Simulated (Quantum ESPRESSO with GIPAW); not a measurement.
# Strain and the 19F shielding in LiF

GIPAW runs (PBEsol, plane-wave PAW from pslibrary 1.0.0 recipes, cutoffs 55 and 330 Ry, one 7×7×4 mesh for all shielding runs; Quantum ESPRESSO with GIPAW, a patched development version; no spin-orbit coupling, no macroscopic shape term) on LiF, space group P6_3mc before straining. The cell below is strained along the z axis of the cell given, with the other two held, and the atoms are relaxed in pw.x at each strain, zero included.

```xyz
4
Lattice="3.0609 0.0000 0.0000 -1.5305 2.6509 0.0000 0.0000 0.0000 4.8073" Properties=species:S:1:pos:R:3 pbc="T T T"
F     1.5305    0.8836    2.3741
F     0.0000    1.7672    4.7777
Li    1.5305    0.8836    4.2360
Li    0.0000    1.7672    1.8323
```

The cell is a computed entry of the Materials Project; it need not be the form that is stable at ambient conditions.

The bonds are those of F (atom 1; bound to Li4). One row is withheld.

| strain (%) | mean bond (Å) | σ_iso F (ppm) | σ_iso Li (ppm) | span F (ppm) |
| --- | --- | --- | --- | --- |
| -2 | 1.8412 | 360.04 | 80.684 | 0.5 |
| -1.5 | 1.8438 | 360.39 | 80.736 | 0.5 |
| -1 | 1.8463 | 360.74 | 80.787 | 0.5 |
| 0 | 1.8518 | 361.43 | 80.892 | 0.4 |
| +0.5 | 1.8546 | ? | ? | ? |
| +1 | 1.8574 | 362.10 | 80.996 | 0.2 |
| +2 | 1.8630 | 362.73 | 81.099 | 0.0 |

**Task.** Fit σ_iso of F against strain, judge whether a straight line is enough, and predict the withheld row at +0.5 %.

1. With n = 6: Σx = -1.500, Σy = 2167.43, Σx² = 12.2500, Σxy = -533.845.

2. Slope b = (nΣxy − ΣxΣy)/(nΣx² − (Σx)²) = 0.67 ppm per %, intercept a = (Σy − bΣx)/n = 361.41 ppm.

3. Residuals (run less line), in the order of the table: -0.02, -0.00, +0.01, +0.02, +0.02, -0.03 ppm. They bend in one sense; the largest is 1.0 % of the range of σ, so a line serves for most purposes and a parabola takes up the rest: σ = 361.43 + 0.674 x − 0.011 x², with residuals of 0.01 ppm or less.

4. At +0.5 % (inside the fitted range) the line gives 361.74 ppm and the parabola 361.76 ppm.

5. The run gives:

| strain (%) | mean bond (Å) | σ_iso F (ppm) | σ_iso Li (ppm) | span F (ppm) |
| --- | --- | --- | --- | --- |
| +0.5 | 1.8546 | 361.77 | 80.944 | 0.2 |

Prediction less run: the line misses by -0.03 ppm, the parabola by -0.01 ppm. By the parabola, a strain of +1 % changes σ of F by +0.66 ppm and one of −1 % by -0.69 ppm; the mean slope is +0.67 ppm per %, or 1.2 ppm for 0.01 Å of mean bond length. The shift moves the opposite way, scaled by the slope of a reference line. Over the table σ of Li goes from 80.68 to 81.10 ppm. Zero strain is the database's lattice with relaxed atoms, not this functional's rest cell, and neither cutoff nor mesh was tested for the slopes. The omitted shape term, common to all sites, changes with strain too. This build of gipaw.x prints that it is not audited and that its numbers are no references by themselves. The relaxations ran on cheaper settings and stop at small residual forces, which adds noise that small residuals can't be told from.

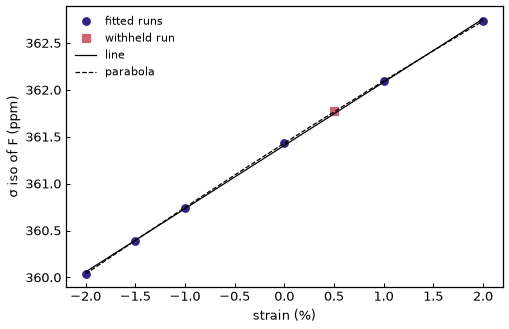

σ_iso of F against strain.

Wall times in the study that this comes from, which may hold more runs than are used here (PBEsol, LiF, 4 atoms, k-mesh 7×7×4, cutoff 55 Ry), all on 4 MPI ranks of Arm Neoverse V1, shared host:

| program | run | runs | wall time |
| --- | --- | --- | --- |
| Quantum ESPRESSO's pw.x | SCF | 7 | 4.4 to 5 s each |
| Quantum ESPRESSO's gipaw.x | NMR shieldings | 7 | 55 to 57 s each |

Each time is that of one step. Some steps read the files of earlier runs, which need not all be listed here.

[Banner, clock, file and message-heading lines were taken out of the pw.x and gipaw.x logs.]

[Logs are printed without paths, hosts, clocks, repeated set-up lines and the standing remarks that a program may print on its own settings, such as how far it seeks lower states.]

[Hosts, paths, dates, database ids (printed as entryN), source tags and the programs' standing remarks are cut or masked in the printed files.]

[This study's Quantum ESPRESSO runs used a patched development version (8.0dev).]
